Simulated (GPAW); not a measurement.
# Core-hole calculation of the Cl K edge in KClO3 (R3m), part 3 of 3

What does one-electron theory with a core hole give for the Cl K edge of KClO3 (R3m)?

GPAW 26.7.0; X-ray absorption from dipole matrix elements to empty bands, plane-wave PAW LDA.

So far. Step 5 (Spectrum with FCH, Cl atom 2): Main maxima below 24 eV (height): 0.1 eV (12.20) and 12.2 eV (1.71).  Step 5 (Spectrum with FCH, Cl atom 2): The hole costs E(hole) − E(ground) = 2830.12 eV, and the lowest empty level of the hole cell on the spectrum's mesh lies at 2.58 eV, which puts the zero at 2832.70 eV. One term is added: -17.80 eV, since the hole is spin-paired here and a spin-polarised one costs that much less in the free atom (computed apart). The photon energy is then 2814.90 eV.

### 7. Spectrum with FCH, Cl atom 2

This attempt departs from the first core-hole run: cutoff (eV) to 120.

xas.py reads:

```python
import numpy as np
from ase import Atoms
from ase.parallel import parprint, paropen
from gpaw import GPAW, PW, FermiDirac, Mixer, MixerDif, setup_paths
from gpaw.test import gen
setup_paths.insert(0, '.')
gen('Cl', name='fch1s', xcname='LDA', corehole=(1, 0, 1), write_xml=True)
from gpaw.mpi import world
world.barrier()

atoms = Atoms('K4Cl4O12',
    cell=[[-5.8240164, -3.36249744, 3.0349034],
     [5.8240164, -3.36249744, 3.0349034],
     [0, 6.72499487, 3.0349034]],
    scaled_positions=[[0.981463, 0.981463, 0.981463],
     [0.481463, 0.481463, 0.981463],
     [0.481463, 0.981463, 0.481463],
     [0.981463, 0.481463, 0.481463],
     [0.489136, 0.489136, 0.489136],
     [0.989136, 0.989136, 0.489136],
     [0.989136, 0.489136, 0.989136],
     [0.489136, 0.989136, 0.989136],
     [0.6208065, 0.6208065, 0.412752],
     [0.1208065, 0.1208065, 0.412752],
     [0.1208065, 0.6208065, 0.912752],
     [0.6208065, 0.1208065, 0.912752],
     [0.6208065, 0.412752, 0.6208065],
     [0.1208065, 0.912752, 0.6208065],
     [0.1208065, 0.412752, 0.1208065],
     [0.6208065, 0.912752, 0.1208065],
     [0.412752, 0.6208065, 0.6208065],
     [0.912752, 0.1208065, 0.6208065],
     [0.912752, 0.6208065, 0.1208065],
     [0.412752, 0.1208065, 0.1208065]],
    pbc=True)
atoms.calc = calc = GPAW(legacy_gpaw=True, mode=PW(120), xc='LDA', setups={4: 'fch1s'},
    kpts={'size': (3, 3, 3), 'gamma': True}, occupations=FermiDirac(0.02),
    charge=0, mixer=Mixer(0.1, 5, 50), maxiter=150,
    convergence={'density': 0.0001}, txt='scf.txt')
energy = atoms.get_potential_energy() + calc.get_reference_energy()
ef = calc.get_fermi_level()
out = dict(energy=energy, fermi=ef, forces=atoms.get_forces().tolist())
parprint(f'all-electron energy {energy:.4f} eV, Fermi level {ef:.4f} eV')
ev = np.array([[calc.get_eigenvalues(k, s) for k in range(len(calc.get_ibz_k_points()))] for s in range(calc.get_number_of_spins())])
out['homo'], out['lumo'], out['counts'] = ev[ev < ef].max(), ev[ev > ef].min(), sorted(set((ev < ef).sum((0, 2)).tolist()))
out['filled'] = (ev[:, 0] < ef).sum(1).tolist()

from ase.units import Ha
from gpaw.xas import dipole_matrix_elements
nb = int(calc.get_number_of_electrons() / 2) + 214
top, nb = nb, nb + 8 + nb // 12
nscf = calc.fixed_density(kpts={'size': (2, 2, 2), 'gamma': True}, nbands=nb,
    convergence={'bands': top, 'eigenstates': 1e-5}, maxiter=60, txt='nscf.txt')
cell = atoms.cell.array
ops = [cell.T @ U.T @ np.linalg.inv(cell.T) for U in nscf.wfs.kd.symmetry.op_scc]
filled = [68]  # bands filled in the ground state, by spin
E = np.arange(-6, 34, 0.1)
fwhm = np.interp(E, [4, 25], [0.9, 3.5])
Y, X, zero, highest = 0, 0, 1e9, 1e9
for spin in range(nscf.get_number_of_spins()):
    wfs = nscf.wfs
    A = dipole_matrix_elements(wfs.setups[4])
    eps = np.zeros((wfs.kd.nibzkpts, nb))
    d = np.zeros((3, A.shape[1], wfs.kd.nibzkpts, nb), complex)
    for kpt in wfs.kpt_u:
        if kpt.s == spin and 4 in kpt.P_ani:
            eps[kpt.k] = kpt.eps_n * Ha
            d[:, :, kpt.k] = (kpt.weight * wfs.nspins / 2) ** 0.5 * np.inner(A, kpt.P_ani[4])
    world.sum(eps)
    world.sum(d)
    T = np.einsum('amkn,bmkn->abkn', d, d.conj()).real
    T = sum(np.einsum('ai,ijkn,bj->abkn', R, T, R) for R in ops) / len(ops)
    empty = np.ones_like(eps, bool) & (np.arange(nb) >= filled[spin])
    zero, highest = min(zero, eps[empty].min()), min(highest, eps[:, top - 1].min())
    lines = [(eps, T, empty)] if spin == 0 else lines + [(eps, T, empty)]
for eps, T, empty in lines:
    f = np.einsum('aakn->akn', T).reshape(3, -1)
    x = eps.ravel() - zero
    w = np.interp(x, E, fwhm) / 2.35482
    g = np.exp(-0.5 * ((E[:, None] - x) / w) ** 2) / (w * (2 * np.pi) ** 0.5)
    Y = Y + (f * empty.ravel()) @ g.T
    X = X + (f * ~empty.ravel()) @ g.T
out.update(E=E.round(2).tolist(), xas=Y.tolist(), xes=X.tolist(), zero=zero, valid=highest - zero, nk=len(eps), nb=nb)
for i in range(0, len(E), 10):
    parprint(f'{E[i]:7.2f}', *(f'{v:10.3e}' for v in Y[:, i]))
import json
with paropen('out.json', 'w') as f:
    json.dump(out, f)
```

Run with:

```bash
OMP_NUM_THREADS=1 mpirun -n 4 gpaw python xas.py
```

Numbers of over 12 decimals in the logs are rounded to 6 here.

The program printed:

```text
Input parameters:
  convergence: {density: 0.0001}
  kpts: {gamma: True,
         size: (3, 3, 3)}
  maxiter: 150
  mixer: {backend: pulay,
          beta: 0.1,
          method: separate,
          nmaxold: 5,
          weight: 50}
  mode: {ecut: 120.0,
         name: pw}
  occupations: {fixmagmom: False,
                name: fermi-dirac,
                width: 0.02}
  setups: {4: fch1s}

Initialize ...

[...]
*p    :     0.179039
*d    :     0.000000
--------------------------------

Diagonalizing with gridspacing h=0.050

state   all-electron     PAW
-------------------------------
3s:      -1.303438    -1.304343
3p:      -0.820961    -0.822054
*d:                   -0.151956
*f:                   -0.015229
-------------------------------
all-electron energy -136394.3444 eV, Fermi level 4.5641 eV
[...]
32.00  6.344e-07  6.344e-07  9.317e-07
  33.00  6.521e-07  6.521e-07  1.015e-06
[key lines of the parts left out:]
Converged after 19 iterations.
Dipole moment: (0.000000, -0.000003, 33.576466) |e|*Ang
Free energy:   +543.681896
Fermi level: 4.56413
```

Elapsed: 45 s, on 4 MPI ranks of Arm Neoverse V2, shared host; peak memory 0.23 GiB; 3 min of CPU time.

The run finished. A setting was moved off its sound value on purpose, so it serves as a test and not as the result.

The fault put into the input: the cutoff is far too low.

This run also has another mesh (2×2×2 against 3×3×3), so part of the 33 % r.m.s. difference comes from the mesh. The highest intensity below 16 eV goes from 0.1 eV (12.20) to 0.3 eV (9.90).

| E (eV) | first run | this run |
| --- | --- | --- |
| -2.0 | 0.00 | 0.00 |
| -0.5 | 4.07 | 1.65 |
| 1.0 | 3.06 | 2.71 |
| 2.5 | 0.00 | 0.75 |
| 4.0 | 0.31 | 0.80 |
| 5.5 | 0.23 | 0.40 |
| 7.0 | 0.48 | 0.48 |
| 8.5 | 0.35 | 0.54 |
| 10.0 | 0.55 | 0.72 |
| 11.5 | 1.45 | 1.28 |
| 13.0 | 1.43 | 0.75 |
| 14.5 | 0.85 | 0.70 |
| 16.0 | 0.70 | 0.58 |
| 17.5 | 0.63 | 0.57 |
| 19.0 | 0.56 | 0.59 |
| 20.5 | 0.48 | 0.63 |
| 22.0 | 0.39 | 0.64 |
| 23.5 | 0.38 | 0.59 |
| 25.0 | 0.40 | 0.51 |
| 26.5 | 0.44 | 0.47 |
| 28.0 | 0.48 | 0.49 |
| 29.5 | 0.49 | 0.45 |
| 31.0 | 0.50 | 0.42 |

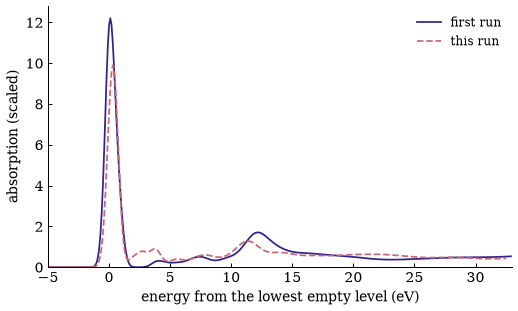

This run beside the first core-hole run.

### 8. With and without the hole

Both curves are counted from their own zero, so only the shift of weight within the empty states shows.

| E (eV) | no hole | FCH |
| --- | --- | --- |
| -2.0 | 0.00 | 0.00 |
| -1.0 | 0.02 | 0.26 |
| 0.0 | 2.60 | 11.86 |
| 1.0 | 4.60 | 3.06 |
| 2.0 | 2.32 | 0.01 |
| 3.0 | 0.29 | 0.03 |
| 4.0 | 0.56 | 0.31 |
| 5.0 | 0.63 | 0.23 |
| 6.0 | 0.21 | 0.27 |
| 7.0 | 0.29 | 0.48 |
| 8.0 | 0.41 | 0.44 |
| 9.0 | 0.88 | 0.36 |
| 10.0 | 1.05 | 0.55 |
| 11.0 | 0.99 | 1.06 |
| 12.0 | 0.89 | 1.69 |
| 13.0 | 0.75 | 1.43 |
| 14.0 | 0.63 | 0.99 |
| 15.0 | 0.54 | 0.76 |
| 16.0 | 0.56 | 0.70 |
| 17.0 | 0.66 | 0.66 |
| 18.0 | 0.74 | 0.61 |
| 19.0 | 0.74 | 0.56 |
| 20.0 | 0.65 | 0.51 |
| 21.0 | 0.56 | 0.44 |
| 22.0 | 0.49 | 0.39 |
| 23.0 | 0.44 | 0.37 |
| 24.0 | 0.40 | 0.38 |
| 25.0 | 0.37 | 0.40 |
| 26.0 | 0.36 | 0.43 |
| 27.0 | 0.36 | 0.46 |
| 28.0 | 0.36 | 0.48 |
| 29.0 | 0.36 | 0.48 |
| 30.0 | 0.38 | 0.49 |
| 31.0 | 0.42 | 0.50 |

With each curve scaled to its own mean, the area from −2 to 6 eV with the hole is 14.8 against 11.2, and the centre of weight from −1 to 20 eV moves by -1.1 eV: the hole pulls the absorber's empty states down.

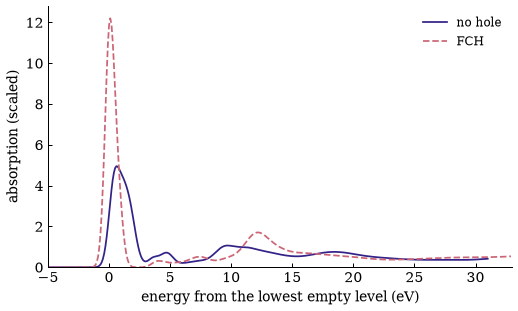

The Cl K edge with and without the core hole, each from its own zero; the highest intensity below 16 eV lies at 0.1 eV with the hole.

### 9. What came out

```yaml
absorber_and_edge: Cl K, atom 2 of the ground-state input (counted from 1)
surroundings: 3 O at 1.51 Å (pyramidal, site symmetry 3m)
highest_intensity_below_16_ev: 0.1 eV above the zero, height 12.20
photon_energy_of_the_zero_with_the_added_terms: 2814.9 eV (raw 2832.7 eV; LDA puts this hole about 10 eV below PBE, itself good to a few eV)
```

In words: The Cl K edge of atom 2, with 3 O at 1.51 Å (pyramidal, site symmetry 3m), has its highest intensity of the first 16 eV at 0.1 eV above the zero, near 2815 eV in photon energy (LDA puts this hole about 10 eV below PBE, itself good to a few eV), 12.2 times the mean level of the first 20 eV (Gaussian full width 0.9 eV up to 4 eV, rising linearly to 3.5 eV at 25 eV). With each curve scaled to its own mean, the area from −2 to 6 eV with the hole is 14.8 against 11.2, and the centre of weight from −1 to 20 eV moves by -1.1 eV: the hole pulls the absorber's empty states down. At the Cl K edge of atom 2 polarisation matters most near 0.0 eV, where the curves differ by 15.2 on this scale. The mesh is coarse (0.31 Å⁻¹ between points), so small maxima may be mesh ripples. The structure is a computed Materials Project entry and may be a hypothetical form.

[Banner, clock and machine lines of the logs are left out without a mark of their own.]

[Logs are printed without paths, hosts, clocks, repeated set-up lines and the standing remarks that a program may print on its own settings, such as how far it seeks lower states.]

[Hosts, paths, dates, database ids (printed as entryN), source tags and the programs' standing remarks are cut or masked in the printed files.]

[Lists of maxima count a maximum above −3 eV only where it reaches 4 % of the highest in the window and stands out from its surroundings by 2 % of it (1.5 % where it reaches 55 %); shoulders and weaker maxima are passed over, and of the rest the first, up to two pre-edge ones and the few strongest are named.]
